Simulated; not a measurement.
# A sum rule for GaN

GaN, cubic, space group F4̄3m (No. 216), with a = 4.507 Å. The run used PBE, from independent transitions between the bands, on a mesh of 14 × 14 × 14 k-points with the bands interpolated in between, with Gaussian lines of 0.17 eV full width.

By the Kramers–Kronig relation, ε₂ at all energies fixes ε₁ at zero, which with the ions held still is ε∞.

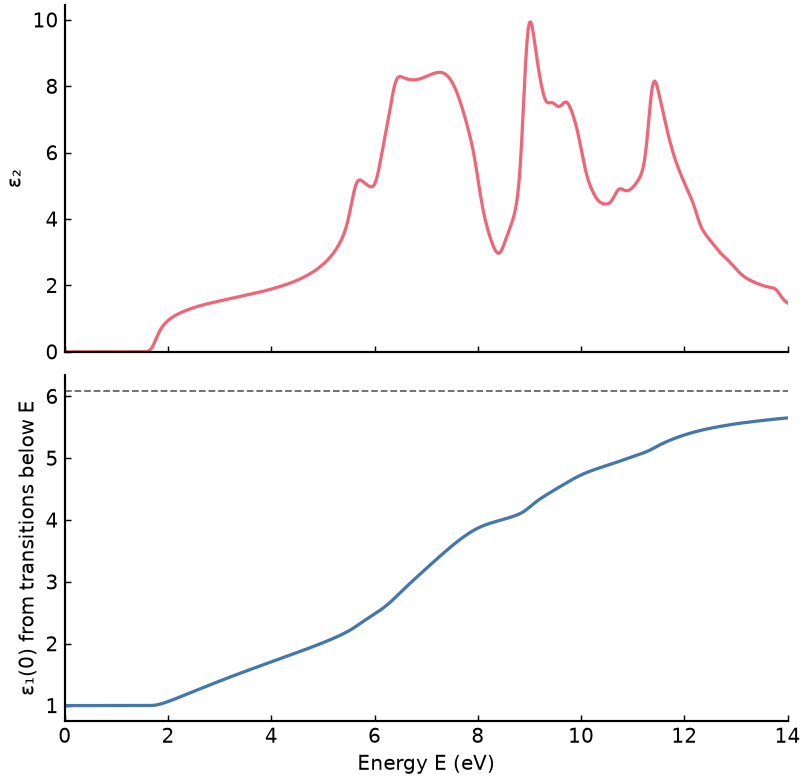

The lower curve adds up the transitions by ε₁(0) = 1 + (2/π) ∫ ε₂(E)/E dE, from zero to the energy on the axis. The dashed line marks where the run's own curve of ε₁ starts, 6.09. Half of what exceeds 1 is reached at 7.4 eV; transitions above 10 eV add 1.36. The integral ends at 5.65; the missing 0.44 belongs to transitions beyond the plot. Weighted with E instead of 1/E, the same integral counts electrons: up to 14 eV it comes to 4.8 electrons for each GaN.

Without local fields ε∞ as a rule comes out larger than with them. The attraction between electron and hole is left out; it would move strength to lower energies. PBE as a rule gives too small a gap, and with it too large a dielectric constant.

Unless a measurement is named, the values are calculated.

The run (SCF, optical response and bands, PBE, GaN, 2 atoms, k-mesh 9×9×9, cutoff 420 eV, dense mesh 14×14×14) took 5.4 s on 4 threads of Arm Neoverse V1, shared host.
